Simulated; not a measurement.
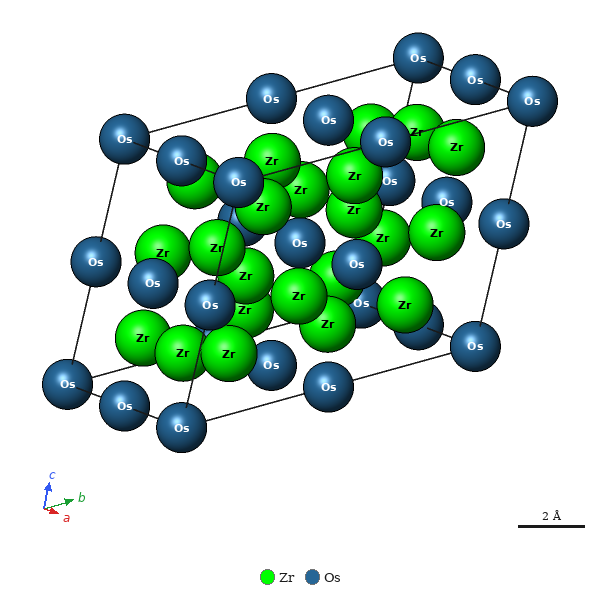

Figure 1. The structure (spheres-only view of the cell of the calculation, seen slightly off an axis).

Single-point calculation, with input and output: Zr11Os4 (part 1 of 2)

- system: Zr11Os4 (Fm-3m, 30 atoms in the cell)
- method: DFT, PBE, plane waves, PAW, Ueff = 3 eV on Os d, no spin polarisation

The structure derives from a Materials Project entry. Figures and captions count atoms from 1; the log counts them from 0 in places.

**Input file**
```yaml
crystal:
  lattice:
    - [0.0, 6.7462522605, 6.7462522605]
    - [6.7462522605, 0.0, 6.7462522605]
    - [6.7462522605, 6.7462522605, 0.0]
  atoms:
    - { symbol: Zr, position: [0.799656285, 0.799656285, 0.200343715] }
    - { symbol: Zr, position: [0.200343715, 0.799656285, 0.200343715] }
    - { symbol: Zr, position: [0.799656285, 0.200343715, 0.200343715] }
    - { symbol: Zr, position: [0.200343715, 0.200343715, 0.799656285] }
    - { symbol: Zr, position: [0.799656285, 0.200343715, 0.799656285] }
    - { symbol: Zr, position: [0.200343715, 0.799656285, 0.799656285] }
    - { symbol: Zr, position: [0.6166846293, 0.6166846293, 0.1499461122] }
    - { symbol: Zr, position: [0.6166846293, 0.1499461122, 0.6166846293] }
    - { symbol: Zr, position: [0.1499461122, 0.6166846293, 0.6166846293] }
    - { symbol: Zr, position: [0.6166846293, 0.6166846293, 0.6166846293] }
    - { symbol: Zr, position: [0.3833153707, 0.3833153707, 0.8500538878] }
    - { symbol: Zr, position: [0.3833153707, 0.8500538878, 0.3833153707] }
    - { symbol: Zr, position: [0.8500538878, 0.3833153707, 0.3833153707] }
    - { symbol: Zr, position: [0.3833153707, 0.3833153707, 0.3833153707] }
    - { symbol: Zr, position: [0.836810004, 0.836810004, 0.4895699881] }
    - { symbol: Zr, position: [0.836810004, 0.4895699881, 0.836810004] }
    - { symbol: Zr, position: [0.4895699881, 0.836810004, 0.836810004] }
    - { symbol: Zr, position: [0.836810004, 0.836810004, 0.836810004] }
    - { symbol: Zr, position: [0.163189996, 0.163189996, 0.5104300119] }
    - { symbol: Zr, position: [0.163189996, 0.5104300119, 0.163189996] }
    - { symbol: Zr, position: [0.5104300119, 0.163189996, 0.163189996] }
    - { symbol: Zr, position: [0.163189996, 0.163189996, 0.163189996] }
    - { symbol: Os, position: [0.0, 0.0, 0.0] }
    - { symbol: Os, position: [0.5, 0.5, 0.5] }
    - { symbol: Os, position: [0.0, 0.0, 0.5] }
    - { symbol: Os, position: [0.5, 0.0, 0.5] }
    - { symbol: Os, position: [0.0, 0.5, 0.5] }
    - { symbol: Os, position: [0.5, 0.5, 0.0] }
    - { symbol: Os, position: [0.0, 0.5, 0.0] }
    - { symbol: Os, position: [0.5, 0.0, 0.0] }
basis:
  ecutwfc: 420
kpoints:
  mp_grid: { grid: [6, 6, 6] }
hamiltonian:
  xc: pbe
  hubbard: { sites: [{ species: Os, l: d, u_eff: 3.0 }], double_counting: amf }
scf:
  occupations: { method: gaussian, width: 0.1 }
  convergence: { dr2_threshold: 1.0e-06 }
output:
  forces: true
  eigenvalues: true
  stress: true
```

Machine: 4 threads of Intel Xeon @ 2.90GHz (Ice Lake), 192 GiB of memory available, shared host.

Launch command:
```bash
dft run input.yaml --threads 4 --pin off --max-ram 10240MiB --backend cpu --events-out ev --progress --plain --runs-dir out
```

**What the program printed**
```
Warning: scf.convergence.dr2_threshold = 1e-6 eV is looser than this run's default, which is 1e-7 eV or tighter. The error in the forces grows as the threshold's square root, so leave the key out unless less accurate forces are enough
Warning: output.stress: scf.convergence.dr2_threshold = 1e-6 eV is looser than the 3e-9 eV advised for a printed stress (1e-10 eV for each atom of the cell: 30). What an SCF threshold leaves in a stress goes as its square root, and in the free energy as the threshold itself, and one threshold admits the most on a small cell: of the crystals measured, under no hybrid functional and no lock of the moments, on runs that ended without the residual-converged pass, on stresses that held no estimate of that error, the worst erred by over 100 MPa in a component at 1e-7 eV an atom and by under 5 at 1e-10. Set scf.convergence.dr2_threshold to 3e-9 eV or tighter. The threshold is an SCF's pass mark: one that does not reach it within its budget of iterations ends unconverged, or closes short of it on a stop that the run arms, and scf.convergence.dr2_threshold's page says what that costs each kind of run
Zr: projections on atomic orbitals take those of the free atom [Ar 3d10] 4s2 4p6 4d2 5s2, of charge +0.00 (hamiltonian.pseudopotentials.projection_atoms); the dataset's partial waves leave at most 4.4e-6 of an orbital's norm unspanned inside its sphere
Os: projections on atomic orbitals take those of the free atom [Kr 4d10 4f14] 5s2 5p6 5d6 6s2, of charge +0.00 (hamiltonian.pseudopotentials.projection_atoms); the dataset's partial waves leave at most 7.8e-5 of an orbital's norm unspanned inside its sphere
Engine: dft, x86_64-unknown-linux-gnu
Pseudopotentials: kind: paw
Pseudopotential: Zr, paw, valence charge 12, recommended cutoff 420 eV (normal), Zr.paw
Pseudopotential: Os, paw, valence charge 16, recommended cutoff 420 eV (normal), Os.paw
Functional definition: PBE
  parameter kappa = 0.804
  parameter beta = 0.06672455060314922
  exchange = pbe_x(kappa = kappa, mu = beta*pi^2/3)
  correlation = pbe_c(beta = beta)
Crystal: 30 atoms, lattice volume = 614.070 Å³
Basis set: ecut = 420 eV, 12039 PW (Γ), exchange–correlation on 128×128×128 points (8 copies of the dense FFT grid, shifted against one another)
Bands: 236, of which v1, the nominal top of the filled ones, is band 196 counted from 1 (195 counted from 0)
Symmetry: 48 space group operations
Space group: Fm-3m (ITA 225), of the structure as read, at distance tolerance 8.5e-5 Å
k-points: 16 of 216
Non-local potential: Zr, projectors of the file, l = 0: 3, l = 1: 2, l = 2: 2, l = 3: 2
Non-local potential: Os, projectors of the file, l = 0: 3, l = 1: 2, l = 2: 2, l = 3: 1
PAW form: soft (Blöchl's): semilocal exchange-correlation on the pseudo side does not see the compensation charge
PAW one-centre angular grid: Zr, 590 points (default); XC on 64 Gauss nodes
PAW one-centre angular grid: Os, 590 points (default); XC on 64 Gauss nodes
Initial density: superposition of atomic densities (chi_scale 0.1, normalization cell, long waves of neutral atoms under a Hubbard term (reshape's long-wave potential 0.01 eV rms, cloud 3.19 Å wide))
Initial wavefunctions: pseudopotential atomic-orbital guess
Functional: x = pbe(κ = 0.804, μ = 0.2195149727645171), c = pbe(β = 0.06672455060314922)
SCF iter   1: F=—  HF=-183157.985310 eV  |F-HF|=—  |Δ(HF+E_count)|=         —  Δρ=1.28e-1  dr2=2.28e2  ethr=3.10e-3  ⟨swp⟩=5.9  Hψ=13199  notcnv=0
preconditioner: auto → Kerker (q_TF=auto, 2.532 Å⁻¹)  [metal: Δε(μ)=0.005 eV  Ē_g=3.523 eV  σ=0.100 eV  W_gap=0.03  n_scr=168 (ndim 8)  ℏωp=18.5 eV  f_vac=0.000  D(μ)=33.64/eV (n_scr^D=330)]
SCF iter   2: F=—  HF=-183133.737920 eV  |F-HF|=—  |Δ(HF+E_count)|=    2.42e1  Δρ=4.40e-2  dr2=3.16e1  ethr=3.10e-3  ⟨swp⟩=3.1  Hψ=9014  notcnv=0  defer=411
SCF iter   3: F=—  HF=-183130.821288 eV  |F-HF|=—  |Δ(HF+E_count)|=    2.92e0  Δρ=1.72e-2  dr2=3.09e0  ethr=3.10e-3  ⟨swp⟩=2.2  Hψ=5731  notcnv=0  defer=415
SCF iter   4: F=—  HF=-183130.679750 eV  |F-HF|=—  |Δ(HF+E_count)|=   1.42e-1  Δρ=5.08e-3  dr2=3.39e-1  ethr=7.88e-4  ⟨swp⟩=2.3  Hψ=4852  notcnv=0  defer=418
SCF iter   5: F=—  HF=-183130.650408 eV  |F-HF|=—  |Δ(HF+E_count)|=   2.93e-2  Δρ=2.25e-3  dr2=5.75e-2  ethr=8.65e-5  ⟨swp⟩=2.4  Hψ=5638  notcnv=0  defer=414
SCF iter   6: F=—  HF=-183130.645573 eV  |F-HF|=—  |Δ(HF+E_count)|=   4.83e-3  Δρ=9.51e-4  dr2=1.08e-2  ethr=1.47e-5  ⟨swp⟩=2.0  Hψ=6157  notcnv=0  defer=414
SCF iter   7: F=—  HF=-183130.644560 eV  |F-HF|=—  |Δ(HF+E_count)|=   1.01e-3  Δρ=2.52e-4  dr2=1.27e-3  ethr=2.75e-6  ⟨swp⟩=2.1  Hψ=5173  notcnv=0  defer=409
SCF iter   8: F=—  HF=-183130.644467 eV  |F-HF|=—  |Δ(HF+E_count)|=   9.37e-5  Δρ=1.39e-4  dr2=1.67e-4  ethr=3.23e-7  ⟨swp⟩=2.0  Hψ=4504  notcnv=0  defer=409
SCF iter   9: F=—  HF=-183130.645571 eV  |F-HF|=—  |Δ(HF+E_count)|=   1.10e-3  Δρ=6.82e-5  dr2=6.91e-5  ethr=4.25e-8  ⟨swp⟩=2.0  Hψ=6107  notcnv=0  defer=409
SCF iter  10: F=—  HF=-183130.645564 eV  |F-HF|=—  |Δ(HF+E_count)|=   7.64e-6  Δρ=1.72e-5  dr2=2.47e-6  ethr=1.76e-8  ⟨swp⟩=2.0  Hψ=4494  notcnv=0  defer=409
SCF iter  11: F=—  HF=-183130.645564 eV  |F-HF|=—  |Δ(HF+E_count)|=   1.15e-7  Δρ=9.31e-6  dr2=1.12e-6  ethr=2.55e-10  ⟨swp⟩=10.8  Hψ=14961  notcnv=0
SCF iter  12: F=-183130.645563 eV  HF=-183130.645564 eV  |F-HF|=2.32e-7  |Δ(HF+E_count)|=   9.31e-8  Δρ=4.32e-6  dr2=2.66e-7  ethr=2.55e-10  ⟨swp⟩=3.0  Hψ=8204  notcnv=0
SCF 1 converged in 12 iterations: F = -183130.645563 eV  dr2 = 2.66e-7
  greatest PAW one-centre occupation: 1.000 electrons in one spin orbital (limit 2), on the Os atom at site 23 (counted from 0), in its partial waves of l = 0
```

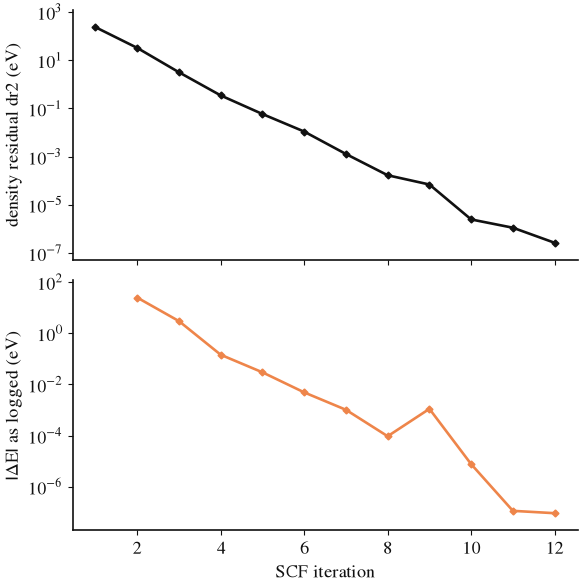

Figure 2. Convergence of the self-consistent field: density residual dr2 and size of the energy change against the SCF iteration. The residual falls at every step.

```
SCF converged after 12 iterations
Free energy (F): -183130.645563 eV
Harris-Foulkes:  -183130.645564 eV  (|F-HF|=2.32e-7)
Internal energy: -183130.517107 eV  (E = F + TS)
E sigma→0 (E₀):  -183130.581335 eV
Entropy (-TS):   -0.128456 eV (-4.282 meV/atom)
Fermi energy:    16.159345 eV
--- Per-component energies (eV) ---
  E_band       = -3203.508675
  E_kinetic    = 11830.045363
  E_local      = -23308.849919  (includes V_loc(G=0)·N_el)
  E_nonlocal   = 1745.710173
  E_hartree    = 8226.585769
  E_xc         = -5693.775541
  E_vxc        = -6477.175231  (∫ρ·V_xc dr)
  E_hubbard    = -1.106302  (on-site DFT+U / exact-exchange correction)
  E_vhub       = -2.212594  (the Hubbard potential's part of the band-sum identity)
  E_paw        = -137081.715974  (= ΣΔE_a)
  E_vpaw       = -3444.153260  (= ΣTr[D̂ρ^β])
  E_aug_tail   = 0.000010  (compensation charges beyond the density's cutoff)
  E_ewald      = -38847.410686
  E_smearing   = -0.128456  (= −TS)
  E_closure    = -0.000000  (closes the sum)
  Σ components = -183130.645563   (vs F -183130.645563, Δ=0.00e0)
DFT+U double counting: amf (around mean field; hamiltonian.hubbard.double_counting)
--- Forces (eV/Å), atoms counted from 1 ---
  atom   1  Zr    -0.00000000     0.00000000    -0.04075645
  atom   2  Zr     0.00000000     0.04075645    -0.00000000
  atom   3  Zr     0.04075645    -0.00000000    -0.00000000
  atom   4  Zr     0.00000000     0.00000000     0.04075645
  atom   5  Zr    -0.00000000    -0.04075645    -0.00000000
  atom   6  Zr    -0.04075645     0.00000000    -0.00000000
  atom   7  Zr    -0.02533404    -0.02533404     0.02533404
  atom   8  Zr    -0.02533404     0.02533404    -0.02533404
  atom   9  Zr     0.02533404    -0.02533404    -0.02533404
  atom  10  Zr     0.02533404     0.02533404     0.02533404
  atom  11  Zr     0.02533404     0.02533404    -0.02533404
  atom  12  Zr     0.02533404    -0.02533404     0.02533404
  atom  13  Zr    -0.02533404     0.02533404     0.02533404
  atom  14  Zr    -0.02533404    -0.02533404    -0.02533404
  atom  15  Zr    -0.06495661    -0.06495661     0.06495661
  atom  16  Zr    -0.06495661     0.06495661    -0.06495661
  atom  17  Zr     0.06495661    -0.06495661    -0.06495661
  atom  18  Zr     0.06495661     0.06495661     0.06495661
  atom  19  Zr     0.06495661     0.06495661    -0.06495661
  atom  20  Zr     0.06495661    -0.06495661     0.06495661
  atom  21  Zr    -0.06495661     0.06495661     0.06495661
  atom  22  Zr    -0.06495661    -0.06495661    -0.06495661
  atom  23  Os    -0.00000000     0.00000000     0.00000000
  atom  24  Os     0.00000000     0.00000000     0.00000000
  atom  25  Os     0.00000000    -0.00000000    -0.00000000
  atom  26  Os     0.00000000    -0.00000000     0.00000000
  atom  27  Os     0.00000000    -0.00000000     0.00000000
  atom  28  Os     0.00000000    -0.00000000    -0.00000000
  atom  29  Os     0.00000000     0.00000000    -0.00000000
  atom  30  Os     0.00000000    -0.00000000    -0.00000000
  max |Σ_I F_I| component: 1.11e-16 eV/Å
--- Stress (GPa, compression-positive) ---
        0.287881      -0.000000       0.000000
        0.000000       0.287881       0.000000
       -0.000000      -0.000000       0.287881
  P = ⅓ Tr σ = 0.2879 GPa (2.879 kbar)
--- Band table (eV; the first three rows and the last of 16) ---
  k-point 0: bands = ["-69.7776", "-69.5987", "-69.4110", "-69.4110", "-69.4110", "-69.4110", "-69.4110", "-69.4110", "-32.7222", "-32.7175", "-32.7175", "-32.7175", "-32.7099", "-32.7099", "-32.4082", "-32.3816", "-32.3816", "-32.3816", "-32.3452", "-32.3452", "-32.3452", "-32.3308", "-32.1253", "-32.1168", "-32.1038", "-32.1038", "-32.1038", "-32.0978", "-32.0978", "-32.0978", "-29.2688", "-29.2688", "-29.2688", "-29.0507", "-29.0507", "-29.0507", "-28.8991", "-28.8991", "-28.8991", "-28.8916",
      "-28.8916", "-28.8916", "-28.8442", "-28.8442", "-28.8348", "-28.8348", "-28.8348", "-28.8199", "-28.7836", "-28.7836", "-28.7836", "-28.7809", "-28.7809", "-28.7809", "-10.8977", "-10.8977", "-10.8751", "-10.8639", "-10.8639", "-10.8639", "-10.8581", "-10.8581", "-10.8581", "-10.8459", "-10.8459", "-10.8459", "-10.7966", "-10.7966", "-10.7966", "-10.7851", "-10.7851", "-10.7851", "-10.7842", "-10.6903", "-10.6903", "-10.6903", "-10.6715", "-10.6715", "-10.6715", "-10.6066",
      "-10.6066", "-10.5374", "-10.5158", "-10.5158", "-10.5158", "-10.4307", "-10.4307", "-10.4307", "-10.4254", "-10.4254", "-10.3617", "-10.3617", "-10.3617", "-10.3326", "-10.3145", "-10.3145", "-10.3145", "-10.1900", "-10.1900", "-10.1861", "-10.1374", "-10.1374", "-10.1374", "-10.1107", "-10.1107", "-10.1107", "-10.0599", "-10.0599", "-10.0599", "-10.0555", "-10.0555", "-10.0509", "-10.0509", "-10.0509", "-10.0089", "-10.0089", "-10.0089", "-9.9991", "-9.9991", "-9.9991",
      "9.6100", "11.7421", "11.7927", "11.7927", "11.7927", "12.0584", "12.0584", "12.1805", "12.3138", "12.3138", "12.3138", "12.4107", "12.4107", "12.9283", "12.9469", "12.9469", "12.9469", "13.0244", "13.0244", "13.0390", "13.0390", "13.0390", "13.1255", "13.1449", "13.1449", "13.1449", "13.2542", "13.2542", "13.2542", "13.3318", "13.3318", "13.3318", "13.4041", "13.4041", "13.4041", "13.4906", "13.4906", "13.8505", "13.8505", "13.9078",
      "13.9078", "13.9281", "13.9281", "13.9281", "14.0493", "14.0493", "14.0493", "14.1551", "14.1750", "14.1750", "14.1750", "14.3198", "14.3198", "14.3198", "14.4311", "14.4311", "14.4311", "14.7067", "14.9413", "14.9413", "14.9413", "15.1557", "15.1557", "15.1557", "15.2344", "15.2432", "15.2432", "15.6859", "15.6859", "15.6859", "15.7519", "15.9965", "15.9965", "15.9965", "16.4701", "16.4701", "16.4701", "16.6491", "16.6491", "16.6491",
      "16.6913", "16.8470", "16.8470", "16.8470", "16.8895", "16.8895", "17.2205", "17.2205", "17.2205", "17.3707", "17.3707", "17.3707", "17.5595", "17.5595", "17.7151", "17.7151", "17.7151", "17.7246", "17.7246", "17.7246", "17.8277", "17.8277", "17.8277", "17.8942", "17.8942", "17.9563", "17.9563", "18.0131", "18.2716", "18.2716", "18.2716", "18.3016", "18.3016", "18.3016", "18.3500", "18.3500"]
```

Run time: the run behind this (30 atoms in its input) took 63 s of wall time on 4 threads of Intel Xeon Platinum 8375C (Ice Lake). The machine was shared, and the program was a development build.
